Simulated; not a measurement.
# Debugging a many-body input for HfS2 (P-3m1)

Aim: the G0W0 gap of HfS2 (P-3m1). The first input has a fault.

Method: G0W0 on PBE, plane waves, PAW; PAW set soft_1.

## Step 1: The structure

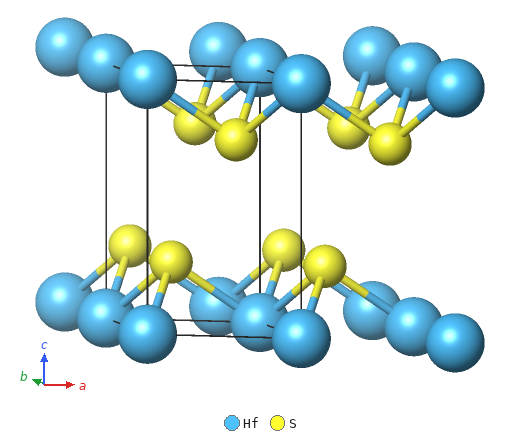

Start, viewed slightly off an axis; hafnium blue, sulfur yellow. 2×2×1 cells are drawn. Bonds to atoms that aren't drawn are left out. Some periodic images of atoms are drawn too.

Geometry: measured lattice cell, ions relaxed with PBE; the structure entry is the Materials Project's. The runs that relaxed it are not among those shown. Spin-orbit coupling is left out unless a step names it.

## Step 2: First try

File input.yaml:

```yaml
crystal:
  lattice:
    - [3.635, 0.0, 0.0]
    - [-1.8175, 3.148002, 0.0]
    - [0.0, 0.0, 5.85]
  atoms:
    - { symbol: Hf, position: [0.0, 0.0, 0.0] }
    - { symbol: S, position: [0.6666666667, 0.3333333333, 0.753059903] }
    - { symbol: S, position: [0.3333333333, 0.6666666667, 0.246940097] }
kpoints:
  mp_grid: { grid: [6, 6, 2] }
hamiltonian:
  xc: pbe
  pseudopotentials: { kind: paw, paw: { folder: soft_1 } }
scf:
  occupations: { method: fixed }
gw:
  n_empty_bands: 4
  ecut_chi: 40
  qp_bands: [v2, c2]
  qp_kpoints: band_edges
  screening: { model: contour_deformation }
```

Run with:

```bash
dft run input.yaml --threads 3 --pin off --max-ram 92160MiB --backend cuda --events-out ev --progress --plain --runs-dir out --devices 1 --max-vram 13GiB
```

Numbers of over 12 decimals in the logs are rounded to 6 here.

The program printed:

```text
GPUs: using 1 of 1 available (devices: 1).
Engine: dft, x86_64-unknown-linux-gnu
Pseudopotentials: kind: paw
Pseudopotential: Hf, paw, valence charge 26, recommended cutoff 420 eV (normal), soft_1/Hf.paw
Pseudopotential: S, paw, valence charge 6, recommended cutoff 420 eV (normal), soft_1/S.paw
Functional definition: PBE
  parameter kappa = 0.804
  parameter beta = 0.066725
  exchange = pbe_x(kappa = kappa, mu = beta*pi^2/3)
  correlation = pbe_c(beta = beta)
device memory: the entry about to start is reckoned to put 0.6 GiB on a device that reports 45.5 GiB free (of which the cap on the GPU budget leaves the run 13.0 GiB)
GPU FFT provider: cuFFT
GPU libraries: cuBLAS 13.8.2, cuFFT 12.4.0, cuSOLVER 12.3.4
Crystal: 3 atoms, lattice volume = 66.941 Å³
Basis set: ecut = 420 eV, 1315 PW (Γ)
Bands: 23, of which v1, the nominal top of the filled ones, is band 19 counted from 1 (18 counted from 0)
Symmetry: 12 space group operations
Space group: P-3m1 (ITA 164), of the structure as read, at distance tolerance 4.1e-5 Å
k-points: 14 of 72
Non-local potential: Hf, projectors of the file, l = 0: 3, l = 1: 2, l = 2: 2, l = 3: 3
Non-local potential: S, projectors of the file, l = 0: 2, l = 1: 2, l = 2: 1
PAW form: soft (Blöchl's): semilocal exchange-correlation on the pseudo side does not see the compensation charge
PAW one-centre angular grid: Hf, 590 points (default); XC on 64 Gauss nodes
PAW one-centre angular grid: S, 110 points (default); XC on 64 Gauss nodes
Initial density: superposition of atomic densities (chi_scale 0.1, normalization cell, long waves kept (reshape's long-wave potential 0.07 eV rms))
Initial wavefunctions: pseudopotential atomic-orbital guess
GPU buffer pool allocated for 25000 grid points (all kernels)
GPU transforms: local potential and band sums: pruned to the plane-wave sphere, on 25×25×40
Functional: x = pbe(κ = 0.804, μ = 0.219515), c = pbe(β = 0.066725)
SCF iter   1: F=—  HF=-17532.458679 eV  |F-HF|=—  |Δ(HF+E_count)|=         —  Δρ=5.92e-2  dr2=6.72e0  ethr=3.10e-3  ⟨swp⟩=4.1  Hψ=1289  notcnv=0  defer=24
preconditioner: auto → Resta (q_TF=auto, 2.483 Å⁻¹)  ε∞=5.0  [insulator: Δε(μ)=0.495 eV  Ē_g=12.359 eV  n_scr=22 (ndim 8)  ℏωp=24.9 eV  f_vac=0.023  ε∞_Penn≈5.0]
SCF iter   2: F=—  HF=-17531.177485 eV  |F-HF|=—  |Δ(HF+E_count)|=    1.28e0  Δρ=2.39e-2  dr2=6.18e-1  ethr=3.10e-3  ⟨swp⟩=3.1  Hψ=712  notcnv=0  defer=23
SCF iter   3: F=—  HF=-17531.016280 eV  |F-HF|=—  |Δ(HF+E_count)|=   1.61e-1  Δρ=1.17e-2  dr2=1.28e-1  ethr=1.63e-3  ⟨swp⟩=2.0  Hψ=562  notcnv=0  defer=25
SCF iter   4: F=—  HF=-17530.992235 eV  |F-HF|=—  |Δ(HF+E_count)|=   2.40e-2  Δρ=5.55e-3  dr2=2.09e-2  ethr=3.37e-4  ⟨swp⟩=2.1  Hψ=620  notcnv=0  defer=25
SCF iter   5: F=—  HF=-17530.993948 eV  |F-HF|=—  |Δ(HF+E_count)|=   1.71e-3  Δρ=1.85e-3  dr2=2.46e-3  ethr=5.49e-5  ⟨swp⟩=2.0  Hψ=558  notcnv=0  defer=26
SCF iter   6: F=—  HF=-17530.995454 eV  |F-HF|=—  |Δ(HF+E_count)|=   1.51e-3  Δρ=4.37e-4  dr2=1.62e-4  ethr=6.48e-6  ⟨swp⟩=2.0  Hψ=562  notcnv=0  defer=26
SCF iter   7: F=—  HF=-17530.995747 eV  |F-HF|=—  |Δ(HF+E_count)|=   2.93e-4  Δρ=1.18e-4  dr2=1.82e-5  ethr=4.28e-7  ⟨swp⟩=2.0  Hψ=596  notcnv=0  defer=20
SCF iter   8: F=—  HF=-17530.995780 eV  |F-HF|=—  |Δ(HF+E_count)|=   3.25e-5  Δρ=2.99e-5  dr2=6.51e-7  ethr=4.78e-8  ⟨swp⟩=2.1  Hψ=533  notcnv=0  defer=12
SCF iter   9: F=-17530.995781 eV  HF=-17530.995781 eV  |F-HF|=1.44e-7  |Δ(HF+E_count)|=   1.60e-6  Δρ=8.57e-6  dr2=6.68e-8  ethr=2.63e-10  ⟨swp⟩=7.4  Hψ=1464  notcnv=0
SCF 1 converged in 9 iterations: F = -17530.995781 eV  dr2 = 6.68e-8
[...]
device memory: the entry about to start is reckoned to put 0.7 GiB on a device that reports 45.3 GiB free (of which the cap on the GPU budget leaves the run 13.0 GiB)
NSCF: frozen V_eff on 14 k-points, pencils in batches of 32, up to order 92
[...]
bands read: the sum over 23 bands ends inside a degenerate multiplet in 4 slots, whose members it reads at an even weight; the widest, k=0: bands 23 to 24 (counted from 1) at 1/2 each
  gw.qp_kpoints: band_edges: 11 of 14 stored k-points solved, in 1 pass; an edge of the gap read off the rows below is read off those points alone
    valence top: of the k-points left out ik 8 came nearest to being solved in a further pass, in band 19 (counted from 1, as in the quasiparticle table): it holds the edge there only if its correction is more favourable than any solved in that band by at least 0.636 eV; those differ by 0.249 eV
    conduction bottom: of the k-points left out ik 11 came nearest to being solved in a further pass, in band 20 (counted from 1, as in the quasiparticle table): it holds the edge there only if its correction is more favourable than any solved in that band by at least 0.872 eV; those differ by 0.150 eV
  `?` marks the rows in doubt; gw_qp.tsv's column doubts and the gw_qp event give each row's grounds
    ik  band        ε_KS         Σx   Σc(E_QP)       V_xc       Z   E_QP_lin       E_QP  E_QP is
     0    18      8.4053   -18.6711     2.7553   -16.3910  0.7554     8.8750     8.8805  root
     0    19      8.5540   -18.4994     2.8695   -16.0860  0.7429     9.0046     9.0101  root
     0    20     10.4413   -10.8139    -3.3225   -15.9376  0.7439    12.4229    12.2425  root ?
     0    21     10.4413   -10.8139    -3.3225   -15.9376  0.7439    12.4229    12.2425  root ?
     1    18      8.2602   -18.5609     2.7784   -16.2173  0.7516     8.6901     8.6950  root
     1    19      8.2602   -18.5609     2.7784   -16.2173  0.7516     8.6901     8.6950  root
     1    20     10.3945   -10.7087    -3.3044   -15.8077  0.7451    12.3639    12.1891  root ?
     1    21     10.3945   -10.7087    -3.3044   -15.8077  0.7451    12.3639    12.1891  root ?
     2    18      7.7924   -18.1737     2.7266   -15.8879  0.7415     8.2277     8.2331  root
     2    19      8.4302   -18.4661     2.9208   -16.0164  0.7395     8.8953     8.9013  root
     2    20     10.3276   -10.5165    -3.1088   -15.3845  0.7472    12.2443    12.0868  root ?
     2    21     11.1826   -11.1751    -3.5324   -16.4651  0.7253    13.1188    12.9402  root ?
     3    18      7.4655   -17.9284     3.1570   -15.0879  0.7204     7.7790     7.7820  root
     3    19      7.7159   -18.0891     2.7366   -15.7696  0.7394     8.1280     8.1330  root
     3    20     10.2762   -10.4518    -3.0800   -15.2874  0.7498    12.1843    12.0317  root ?
     3    21     11.1874   -11.2058    -3.5308   -16.4944  0.7253    13.1238    12.9453  root ?
     4    18      7.2224   -18.2909     3.0380   -15.5386  0.7259     7.5051     7.5081  root
     4    19      7.4134   -17.8587     3.0982   -15.1068  0.7187     7.7583     7.7597  root
     4    20      9.8655   -10.3364    -2.7628   -14.7902  0.7532    11.6795    11.5564  root ?
     4    21     12.0502   -11.2601    -4.1498   -17.2022  0.7033    14.0532    13.8424  root ?
     5    18      7.3659   -18.4021     3.0024   -15.7185  0.7317     7.6814     7.6846  root
     5    19      7.5512   -18.2035     3.1701   -15.3452  0.7185     7.8593     7.8630  root
     5    20      9.7603   -10.0167    -2.8435   -14.5456  0.7552    11.5640    11.4456  root ?
     5    21     12.1318   -11.4392    -4.2016   -17.4311  0.7000    14.1345    13.9220  root ?
     6    18      6.5062   -17.7660     3.5343   -14.3925  0.6742     6.6656     6.6671  root
     6    19      7.1376   -18.4676     3.1811   -15.5082  0.7239     7.3574     7.3592  root
     6    20      9.6792   -10.3754    -2.6097   -14.6479  0.7548    11.4518    11.3419  root ?
     6    21     12.4902   -11.7981    -4.5287   -18.1539  0.6907    14.5451    14.3174  root ?
[...]
9    19      7.6640   -18.2342     3.1799   -15.3818  0.7225     7.9875     7.9914  root
[...]
9    21     10.9015   -10.7049    -3.0236   -15.4250  0.7452    12.7473    12.5980  root ?
    10    18      6.3478   -18.4409     3.5170   -15.1915  0.6887     6.6131     6.6153  root
    10    19      7.0197   -18.0987     3.3005   -15.0643  0.7043     7.2824     7.2859  root
    10    20     10.6075   -10.8011    -3.0378   -15.5093  0.7404    12.4166    12.2779  root ?
    10    21     11.9619   -11.1338    -3.7981   -16.7162  0.7127    13.9460    13.7462  root ?
    13    18      6.6855   -18.6961     3.4476   -15.6038  0.6805     7.0357     7.0408  root
    13    19      6.6855   -18.6961     3.4476   -15.6038  0.6805     7.0357     7.0408  root
    13    20     11.2402   -10.4956    -3.8768   -16.1276  0.7245    13.1858    12.9954  root ?
    13    21     11.7938   -10.5065    -3.8364   -16.0877  0.7144    13.7277    13.5385  root ?
[key lines of the parts left out:]
SCF converged after 9 iterations
Free energy (F): -17530.995781 eV
Fermi energy:    8.554015 eV
```

Elapsed: 9.4 s, on 1 × NVIDIA H100 80GB HBM3 (shared by 6 runs) with 3 threads of AMD EPYC 7R13 (Zen 3), shared host; peak memory 1 GiB.

**Diagnosis.**

The run ended normally, though the input holds a fault or crude settings.

The fault: four empty bands in G0W0. The sums over empty states are cut off almost at the gap, so screening and correlation are far from complete.

It printed a gap of 2.18 eV, which is an artefact of the settings.

## Step 3: A better input

G0W0 replaces the xc potential by the self-energy, built once from these orbitals. Only a window of levels is corrected, while the sums run over the empty bands that the input names. This step takes PAW set soft_1 files.

Changes to input.yaml since step 2:

```diff
@@ -10,3 +10,3 @@
 kpoints:
-  mp_grid: { grid: [6, 6, 2] }
+  mp_grid: { grid: [6, 6, 4] }
 hamiltonian:
@@ -17,4 +17,4 @@
 gw:
-  n_empty_bands: 4
-  ecut_chi: 40
+  n_empty_bands: 199
+  ecut_chi: 120
   qp_bands: [v2, c2]
```

The program printed:

```text
GPUs: using 1 of 1 available (devices: 1).
[...]
GPU FFT provider: cuFFT
GPU libraries: cuBLAS 13.8.2, cuFFT 12.4.0, cuSOLVER 12.3.4
Crystal: 3 atoms, lattice volume = 66.941 Å³
Basis set: ecut = 420 eV, 1315 PW (Γ)
Bands: 23, of which v1, the nominal top of the filled ones, is band 19 counted from 1 (18 counted from 0)
[... 1 set-up line as in the run before ...]
[...]
k-points: 24 of 144
[...]
GPU buffer pool allocated for 25000 grid points (all kernels)
[...]
SCF iter   1: F=—  HF=-17532.466025 eV  |F-HF|=—  |Δ(HF+E_count)|=         —  Δρ=5.92e-2  dr2=6.70e0  ethr=3.10e-3  ⟨swp⟩=4.1  Hψ=2213  notcnv=0  defer=43
[...]
SCF iter   9: F=-17531.001209 eV  HF=-17531.001209 eV  |F-HF|=1.52e-7  |Δ(HF+E_count)|=   1.86e-6  Δρ=8.67e-6  dr2=6.64e-8  ethr=2.63e-10  ⟨swp⟩=7.5  Hψ=2521  notcnv=0
SCF 1 converged in 9 iterations: F = -17531.001209 eV  dr2 = 6.64e-8
[...]
0    18      8.4037   -18.6831     1.7552   -16.3914  0.7492     7.8620     7.8673  root
     0    19      8.5515   -18.4225     1.7995   -16.0859  0.7435     8.0087     8.0144  root
     0    20     10.4421   -10.7833    -4.6981   -15.9370  0.7537    10.9026    10.8977  root
     0    21     10.4421   -10.7833    -4.6981   -15.9370  0.7537    10.9026    10.8977  root
     1    18      8.3303   -18.6264     1.7832   -16.3022  0.7483     7.7837     7.7893  root
     1    19      8.3303   -18.6264     1.7832   -16.3022  0.7483     7.7837     7.7893  root
     1    20     10.4188   -10.7349    -4.6853   -15.8722  0.7542    10.8756    10.8709  root
     1    21     10.4188   -10.7349    -4.6853   -15.8722  0.7542    10.8756    10.8709  root
[...]
23    18      6.6836   -18.6496     2.5278   -15.6034  0.7088     6.1584     6.1653  root
    23    19      6.6836   -18.6496     2.5278   -15.6034  0.7088     6.1584     6.1653  root
    23    20     11.2409   -10.4860    -5.1872   -16.1276  0.7416    11.7009    11.6953  root
    23    21     11.7936   -10.5415    -5.1234   -16.0866  0.7307    12.2205    12.2153  root
[key lines of the parts left out:]
SCF converged after 9 iterations
Free energy (F): -17531.001209 eV
Fermi energy:    8.551468 eV
```

It took 22 s on 1 × NVIDIA H100 80GB HBM3 (shared by 6 runs) with 3 threads; peak memory 1.3 GiB; 23 s of CPU time.

Numbers from this step:

* bands summed: 218
* RPA ε∞ on this mesh (eigenvalues): 4.989, 11.45, 11.45
* plane waves in the screening matrix: 197
* q-points in the mesh: 144
* G0W0 gap on the mesh: 1.858 eV
* k of the valence top: 0, 0, 0
* k of the conduction bottom: 0, -0.5, -0.5
* starting gap on the mesh: 0.9897 eV
* Z at the valence top: 0.7435
* Z at the conduction bottom: 0.7620
* least direct G0W0 gap on the computed points: 2.779 eV

The gap on the mesh goes from 0.99 eV to 1.86 eV, a correction of +0.87 eV. Between the two edge states, bare exchange in place of the xc potential would open the gap by 6.70 eV, and correlation takes back 5.83 eV.

## Step 4: Results

| Quantity | Value |
| --- | --- |
| first try | converged after 9.4 s |
| better run | G0W0 gap on the mesh 1.86 eV (6×6×4 mesh, 199 empty bands, screening to 120 eV, PAW set soft_1 files) |

**Reading.** The second run differs in: mesh, empty bands and screening cutoff (eV). Bands and cutoff are finite, so the gap is not at the basis limit. The miss can reach some tenths of an eV and take either sign; the mesh is an error of its own. The 6×6×4 mesh is coarse for this cell (its supercell is 22 Å along the shortest edge). The RPA ε∞ on it, from the PBE start, is 4.99 and 11.45; such meshes misread the long-range screening, most where the gap is narrow. The many-body steps are scalar-relativistic: spin-orbit coupling is not in them.

[Paths, hosts, dates, memory and timing lines, banners, echoed tables and standing remarks are left out of the program output.]

[Logs are printed without paths, hosts, clocks, repeated set-up lines and the standing remarks that a program may print on its own settings, such as how far it seeks lower states.]

[Runs of the session that timed out or met a known fault of the program may be left out.]

[Cells called generated may have been cut or substituted from an entry of the Crystallography Open Database or the Materials Project.]

[Hosts, paths, dates, database ids (printed as entryN), source tags and the programs' standing remarks are cut or masked in the printed files.]
